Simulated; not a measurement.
# The crystal structure of Pb₂SO₅

Pb₂SO₅, monoclinic, space group C2/m (No. 12), with a = 13.765 Å, b = 5.667 Å, c = 7.050 Å and β = 115.0°. The picture shows the structure after relaxing cell and atoms with PBEsol.

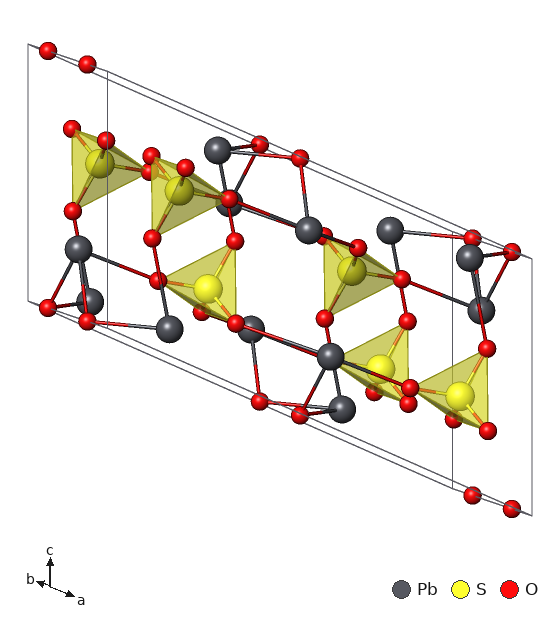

The S atoms sit inside the shaded polyhedra. The frame is the conventional cell. Atoms beyond the cell are drawn where they complete the neighbours of those inside.

Around each Pb lie five O, 2.28–2.78 Å away. Around each S lie four O, at the corners of a tetrahedron, 1.49–1.50 Å away. No two SO₄ tetrahedra have an atom in common. The bonds link all atoms into one three-dimensional net.

The conventional cell holds 4 formula units in 498.3 Å³, which makes a density of 7.02 g/cm³. The structure is taken as given: this run doesn't tell whether it is the form that the compound takes at room conditions.

Run time: 5.8 min on 1 thread of Arm Neoverse V1, shared host (cell relaxation, PBEsol, Pb2SO5, 16 atoms, k-mesh 5×5×4, cutoff 420 eV).
